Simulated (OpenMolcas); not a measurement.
## Multiconfigurational calculation for Cu³⁺

Cu³⁺, among 5 point charges of −0.65 e at 2.01 Å, square pyramid (C4v), axial distortion 1.16, whose field is part of the energies. Computed at this level: state-averaged CASSCF, active space 8 electrons in the shell 3d, basis ANO-RCC-VDZP, DKH2 scalar Hamiltonian, spin-orbit coupling by RASSI with atomic mean-field integrals (OpenMolcas).

## The input
```
&GATEWAY
Coord
1

Cu 0.0 0.0 0.0
Basis=ANO-RCC-VDZP
Group=NoSym
NoMove
AngMom=0.0 0.0 0.0
AMFI
XField
5 Angstrom 0
2.010000 0.000000 0.000000 -0.650000
0.000000 2.010000 0.000000 -0.650000
-2.010000 0.000000 0.000000 -0.650000
0.000000 -2.010000 0.000000 -0.650000
0.000000 0.000000 2.331600 -0.650000
&SEWARD
&RASSCF
FileOrb=start.orb
Symmetry=1
Spin=3
nActEl=8 0 0
Inactive=9
Ras2=5
CIRoot=10 10 1
SDav=10
CIMx=300
Iter=120 100
PrWF=0.3
OrbListing=Nothing
MaxOrb=0
>>> COPY $Project.JobIph JOB001
&RASSCF
FileOrb=start.orb
Symmetry=1
Spin=1
nActEl=8 0 0
Inactive=9
Ras2=5
CIRoot=15 15 1
SDav=15
CIMx=300
Iter=120 100
PrWF=0.3
OrbListing=Nothing
MaxOrb=0
>>> COPY $Project.JobIph JOB002
&RASSI
NrOfJobIphs=2 10 15
1 2 3 4 5 6 7 8 9 10
1 2 3 4 5 6 7 8 9 10 11 12 13 14 15
IphNames
JOB001
JOB002
EJob
SpinOrbit
DIPRint=1.0
SOCoupling=1000.0
Subsets=2
Property=9
'ANGMOM' 1 'ANGMOM' 2 'ANGMOM' 3 'MLTPL  1' 1 'MLTPL  1' 2 'MLTPL  1' 3
'AMFI' 1 'AMFI' 2 'AMFI' 3
SOProperty=3
'ANGMOM' 1 'ANGMOM' 2 'ANGMOM' 3
```

The file start.orb holds starting orbitals from an earlier step. A driver script formed the levels outside the program, from RASSI's spin-orbit matrix and the active-space energies, averaged over the components of each term or state.

Hardware: 1 thread of Arm Neoverse V1, 24 GiB of memory available, shared host.

Launched with:
```bash
OMP_NUM_THREADS=1 MOLCAS_MEM=1689 MOLCAS_PROJECT=a pymolcas a.inp > a.log  # once for each step of the input, in one work folder
```

## Log (extracts)
```
--- SEWARD ---
Basis set label: CU.ANO-RCC...5S4P2D1F.

      Electronic valence basis set:
      ------------------
      Associated Effective Charge  29.000000 au
      Associated Actual Charge     29.000000 au
      Nuclear Model: Point charge

      Shell  nPrim  nBasis  Cartesian Spherical Contaminant
         s      21       5        X
         p      15       4        X
         d      10       2                 X
         f       6       1                 X
                  Relativistic Douglas-Kroll-Hess integrals:
                    - DKH order of Hamiltonian: 2
                    - DKH order of Properties : 0
                  Atomic mean-field integrals
--- RASSCF ---
Wave function specifications:
      -----------------------------

      Number of closed shell electrons          18
      Number of electrons in active shells       8
      Max number of holes in RAS1 space          0
      Max nr of electrons in RAS3 space          0
      Number of inactive orbitals                9
      Number of active orbitals                  5
      Number of secondary orbitals              20
      Spin quantum number                      1.0
      State symmetry                             1
Orbital specifications:
      -----------------------

      Symmetry species                           1
                                                 a
      Frozen orbitals                            0
      Inactive orbitals                          9
      Active orbitals                            5
      RAS1 orbitals                              0
      RAS2 orbitals                              5
      RAS3 orbitals                              0
      Secondary orbitals                        20
      Deleted orbitals                           0
      Number of basis functions                 34
      Number of CSFs                            10
      Number of root(s) required                10
      Iter CI   SX   CI       RASSCF       Energy    max ROT     max BLB   max BLB  Level Ln srch  Step   QN
          iter iter root      energy       change     param      element    value   shift minimum  type update
 Nr of preliminary CI iterations:   1
      Total energies have been shifted. Add                -1000.00 au
        1   1    7    0  -652.96154578    0.00E+00  -1.49E-01*  14  27 1  7.64E-01*  0.00   0.00    SX    NO
        2   1    7    0  -653.27020688   -3.09E-01*  7.95E-02    9  22 1  4.86E-01*  0.00   0.00    SX    NO
        3   1    6    0  -653.31608328   -4.59E-02* -6.49E-02    8  21 1 -2.86E-01*  0.00   0.00    SX    NO
        4   1    7    0  -653.34294051   -2.69E-02* -5.06E-02    9  22 1  2.31E-01*  0.00   0.00    SX    NO
        5   1    6    0  -653.35419866   -1.13E-02* -2.06E-02    8  21 1 -1.83E-01*  0.00   0.55    LS   YES
        6   1    6    0  -653.37806205   -2.39E-02* -2.55E-03   14  27 1  1.68E-02*  0.00   1.11    QN   YES
        7   1    5    0  -653.37828875   -2.27E-04*  5.89E-05    9  22 1  1.15E-03*  0.00   0.97    QN   YES
        8   1    4    0  -653.37828918   -4.28E-07*  7.48E-06    9  22 1  9.73E-05   0.00   1.05    QN   YES
        9   1    3    0  -653.37828919   -3.66E-09   1.31E-06   14  27 1  5.75E-06   0.00   1.08    QN   YES
      Convergence after  9 iterations
       10   1    3    0  -653.37828919   -3.75E-11   1.31E-06   12  31 1 -5.14E-07   0.00   1.08    QN   YES
      Natural orbitals and occupation numbers for root  1
      sym 1:   2.000000   2.000000   1.000000   2.000000   1.000000
      Natural orbitals and occupation numbers for root  2
      sym 1:   1.209424   1.790576   2.000000   1.790576   1.209424
      Natural orbitals and occupation numbers for root  3
      sym 1:   1.790576   1.209424   2.000000   1.790576   1.209424
::    RASSCF root number  1 Total energy:  -1653.41187148
::    RASSCF root number  2 Total energy:  -1653.41097611
::    RASSCF root number  3 Total energy:  -1653.41097611
::    RASSCF root number  4 Total energy:  -1653.40785735
::    RASSCF root number  5 Total energy:  -1653.40619572
::    RASSCF root number  6 Total energy:  -1653.40619572
::    RASSCF root number  7 Total energy:  -1653.40556752
::    RASSCF root number  8 Total energy:  -1653.31451148
::    RASSCF root number  9 Total energy:  -1653.30437018
::    RASSCF root number 10 Total energy:  -1653.30437018
--- RASSCF ---
Wave function specifications:
      -----------------------------

      Number of closed shell electrons          18
      Number of electrons in active shells       8
      Max number of holes in RAS1 space          0
      Max nr of electrons in RAS3 space          0
      Number of inactive orbitals                9
      Number of active orbitals                  5
      Number of secondary orbitals              20
      Spin quantum number                      0.0
      State symmetry                             1
Orbital specifications:
      -----------------------

      Symmetry species                           1
                                                 a
      Frozen orbitals                            0
      Inactive orbitals                          9
      Active orbitals                            5
      RAS1 orbitals                              0
      RAS2 orbitals                              5
      RAS3 orbitals                              0
      Secondary orbitals                        20
      Deleted orbitals                           0
      Number of basis functions                 34
      Number of CSFs                            15
      Number of root(s) required                15
      Iter CI   SX   CI       RASSCF       Energy    max ROT     max BLB   max BLB  Level Ln srch  Step   QN
          iter iter root      energy       change     param      element    value   shift minimum  type update
 Nr of preliminary CI iterations:   1
      Total energies have been shifted. Add                -1000.00 au
        1   1    6    0  -653.28154282    0.00E+00   3.28E-03   11  24 1 -1.26E-02*  0.00   0.00    SX    NO
        2   1    6    0  -653.28162117   -7.83E-05* -2.07E-03    9  20 1 -1.10E-02*  0.00   0.00    SX    NO
        3   1    6    0  -653.28164065   -1.95E-05* -1.85E-03    9  20 1  7.71E-03*  0.00   0.00    SX    NO
        4   1    6    0  -653.28165356   -1.29E-05* -1.55E-03    9  20 1 -6.73E-03*  0.00   0.00    SX    NO
        5   1    6    0  -653.28166282   -9.27E-06* -7.05E-04    9  20 1  5.64E-03*  0.00   0.54    LS   YES
        6   1    3    0  -653.28168560   -2.28E-05*  3.33E-06   11  24 1 -2.04E-05   0.00   1.00    QN   YES
        7   1    3    0  -653.28168560   -3.93E-10   2.12E-07    9  20 1 -2.44E-06   0.00   1.05    QN   YES
      Convergence after  7 iterations
        8   1    3    0  -653.28168560   -4.32E-12   2.12E-07    8  21 1 -3.03E-07   0.00   1.05    QN   YES
      Natural orbitals and occupation numbers for root  1
      sym 1:   1.276448   1.852220   1.852220   1.493446   1.525665
      Natural orbitals and occupation numbers for root  2
      sym 1:   1.587818   1.412182   1.587818   2.000000   1.412182
      Natural orbitals and occupation numbers for root  3
      sym 1:   1.412182   1.587818   1.412182   1.587818   2.000000
::    RASSCF root number  1 Total energy:  -1653.32912578
::    RASSCF root number  2 Total energy:  -1653.32647941
::    RASSCF root number  3 Total energy:  -1653.32647941
::    RASSCF root number  4 Total energy:  -1653.32464459
::    RASSCF root number  5 Total energy:  -1653.32227550
::    RASSCF root number  6 Total energy:  -1653.28894740
::    RASSCF root number  7 Total energy:  -1653.28877526
::    RASSCF root number  8 Total energy:  -1653.28065953
::    RASSCF root number  9 Total energy:  -1653.28065953
::    RASSCF root number 10 Total energy:  -1653.27601185
::    RASSCF root number 11 Total energy:  -1653.27477601
::    RASSCF root number 12 Total energy:  -1653.27289198
::    RASSCF root number 13 Total energy:  -1653.27289198
::    RASSCF root number 14 Total energy:  -1653.27218195
::    RASSCF root number 15 Total energy:  -1653.08848385
--- RASSI ---
SPIN-FREE ENERGIES:
  (Shifted by EMIN (a.u.) =      -1653.4118714754)

 SF State       Relative EMIN(au)   Rel lowest level(eV)    D:o, cm**(-1)      L_eff

     1             0.0000000000        0.0000000000              0.0000         3.0
     2             0.0008953621        0.0243640451            196.5093         3.0
     3             0.0008953621        0.0243640451            196.5093         3.0
     4             0.0040141226        0.1092298401            880.9981         3.0
     5             0.0056757569        0.1544452145           1245.6847         3.0
     6             0.0056757569        0.1544452145           1245.6847         3.0
     7             0.0063039562        0.1715393874           1383.5585         3.0
    11             0.0827456995        2.2516251906          18160.5819         2.0
    12             0.0853920608        2.3236363501          18741.3911         2.0
    13             0.0853920608        2.3236363501          18741.3911         2.0
    14             0.0872268883        2.3735645496          19144.0892         2.0
    15             0.0895959773        2.4380307445          19664.0441         2.0
     8             0.0973599934        2.6493003842          21368.0487         1.0
    10             0.1075012947        2.9252592511          23593.8070         1.0
     9             0.1075012947        2.9252592511          23593.8070         1.0
    16             0.1229240749        3.3449344813          26978.7160         4.0
    17             0.1230962192        3.3496187653          27016.4973         4.0
    18             0.1312119447        3.5704589068          28797.6932         4.0
    19             0.1312119447        3.5704589068          28797.6932         4.0
    20             0.1358596279        3.6969288094          29817.7417         4.0
    21             0.1370954623        3.7305575763          30088.9760         4.0
    22             0.1389794963        3.7818247553          30502.4737         4.0
    23             0.1389794963        3.7818247553          30502.4737         4.0
    24             0.1396895223        3.8011455447          30658.3064         4.0
    25             0.3233876262        8.7998256041          70975.3801         0.0
     Dipole printing threshold changed to   1.00000000E+00

++ Dipole transition strengths (spin-free states):
   -----------------------------------------------
     for osc. strength at least  1.00000000E+00

  ( Max oscillator strength is only    2.5054332702484217E-007 )
--
Eigenvalues of complex Hamiltonian:
   -----------------------------------
  (Shifted by EMIN (a.u.) =      -1653.4118714754)

 SO State       Relative EMIN(au)   Rel lowest level(eV)    D:o, cm**(-1)     J-value

     1            -0.0054618742        0.0000000000              0.0000         1.8
     2            -0.0054043998        0.0015639581             12.6142         3.0
     3            -0.0054043998        0.0015639581             12.6142         3.0
     4            -0.0053335101        0.0034929670             28.1727         1.6
     5            -0.0049446700        0.0140738428            113.5132         3.5
     6            -0.0017466732        0.1010957716            815.3924         3.5
     7            -0.0011793000        0.1165347804            939.9164         3.7
     8            -0.0011793000        0.1165347804            939.9164         3.7
     9            -0.0005803161        0.1328339641           1071.3782         3.9
    10             0.0034270497        0.2418799420           1950.8933         1.4
    11             0.0034270497        0.2418799420           1950.8933         1.4
    12             0.0043875009        0.2680151503           2161.6880         2.3
    13             0.0061862884        0.3169626513           2556.4762         2.4
    14             0.0066194893        0.3287506485           2651.5528         2.8
    15             0.0066194893        0.3287506485           2651.5528         2.8
    16             0.0074399830        0.3510774196           2831.6304         3.0
    17             0.0089799682        0.3929825520           3169.6180         1.1
    18             0.0115406146        0.4626612896           3731.6150         1.2
    19             0.0125458654        0.4900155589           3952.2420         1.9
    20             0.0125458654        0.4900155589           3952.2420         1.9
    21             0.0136358452        0.5196754189           4191.4649         2.0
    22             0.0812203055        2.3587422727          19024.5394         2.0
    23             0.0834717534        2.4200072926          19518.6751         1.8
    24             0.0834717534        2.4200072926          19518.6751         1.8
    25             0.0858496753        2.4847138429          20040.5687         1.0
    26             0.0878433548        2.5389646263          20478.1307         1.0
    27             0.0985484727        2.8302657252          22827.6326         1.8
    28             0.0989296699        2.8406386271          22911.2957         1.5
    29             0.0989296699        2.8406386271          22911.2957         1.5
    30             0.1072814567        3.0679023241          24744.3010         1.0
    31             0.1076152663        3.0769857454          24817.5637         1.0
    32             0.1084532599        3.0997887145          25001.4821         1.2
    33             0.1084532599        3.0997887145          25001.4821         1.2
    34             0.1096678957        3.1328406380          25268.0638         1.0
    35             0.1101553242        3.1461042443          25375.0420         0.7
    36             0.1230697881        3.4975247080          28209.4392         1.6
    37             0.1232525414        3.5024976791          28249.5489         1.6
    38             0.1313521062        3.7228980644          30027.1979         2.9
    39             0.1313521062        3.7228980644          30027.1979         2.9
    40             0.1360128103        3.8497222841          31050.1042         3.5
    41             0.1372359777        3.8830063666          31318.5585         3.5
Weights of the five most important spin-orbit-free states for each spin-orbit state.

 SO State  Total energy (au)           Spin-free states, spin, and weights
 -------------------------------------------------------------------------------------------------------
    1        -0.005462       3 1.0  0.4781    2 1.0  0.4781    7 1.0  0.0163    6 1.0  0.0131    5 1.0  0.0131
    2        -0.005404       1 1.0  0.5300    3 1.0  0.2092    4 1.0  0.1538    2 1.0  0.0908    7 1.0  0.0127
    3        -0.005404       1 1.0  0.5300    2 1.0  0.2092    4 1.0  0.1538    3 1.0  0.0908    7 1.0  0.0127
    4        -0.005334       2 1.0  0.4709    3 1.0  0.4709    6 1.0  0.0286    5 1.0  0.0286   16 0.0  0.0011
    5        -0.004945       1 1.0  0.6078    3 1.0  0.1117    2 1.0  0.1117    5 1.0  0.0840    6 1.0  0.0840
    6        -0.001747       4 1.0  0.4908    6 1.0  0.2480    5 1.0  0.2480    3 1.0  0.0061    2 1.0  0.0061
    7        -0.001179       6 1.0  0.4571    7 1.0  0.2527    4 1.0  0.2498    3 1.0  0.0276    2 1.0  0.0061
    8        -0.001179       5 1.0  0.4571    7 1.0  0.2527    4 1.0  0.2498    2 1.0  0.0276    3 1.0  0.0061
    9        -0.000580       7 1.0  0.5222    5 1.0  0.2382    6 1.0  0.2382   24 0.0  0.0009    2 1.0  0.0002
   10         0.003427       3 1.0  0.6283    1 1.0  0.2783    6 1.0  0.0684    5 1.0  0.0152    4 1.0  0.0090
   11         0.003427       2 1.0  0.6283    1 1.0  0.2783    5 1.0  0.0684    6 1.0  0.0152    4 1.0  0.0090
   12         0.004388       3 1.0  0.3782    2 1.0  0.3782    4 1.0  0.1688    6 1.0  0.0371    5 1.0  0.0371
```

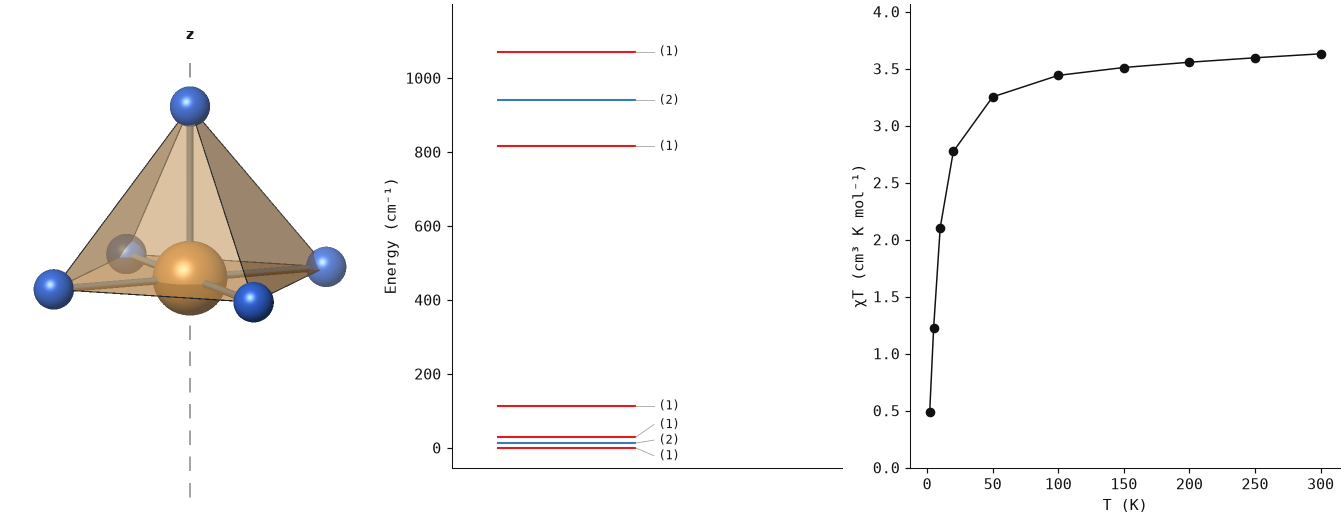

Cu³⁺ (3d⁸) among 5 point charges of −0.65 e at 2.01 Å, arranged as: square pyramid (C4v), axial distortion 1.16, with its levels and susceptibility. Labels give the representation in O, Td, D4 or D3 as the site allows (double group for half-integer spin) where it could be assigned and, in brackets, the degeneracy; spin-free states, where drawn, share the zero of the spin-orbit levels. Powder susceptibility by Van Vleck's formula. The ground level is non-degenerate, 100 % from states of spin multiplicity 3. The next level lies at 13 cm⁻¹. χT is 0.491 cm³ K mol⁻¹ at 2 K and 3.63 at 300 K, an effective moment of 5.39 μB.

## Summary

| quantity | value |
| --- | --- |
| outcome | converged |
| energy of the lowest spin-free term | −1653.41187 hartree |
| energy of the lowest spin-orbit level | −1653.41733 hartree |
| largest spread among components of a term | 0.0 cm⁻¹ |
| wall time | 5.4 s |

## Notes

Without dynamic correlation the splittings between terms come out too large, often by 20 to 50 %. To bear in mind: point charges lack covalency, field too small at true ligand charges.
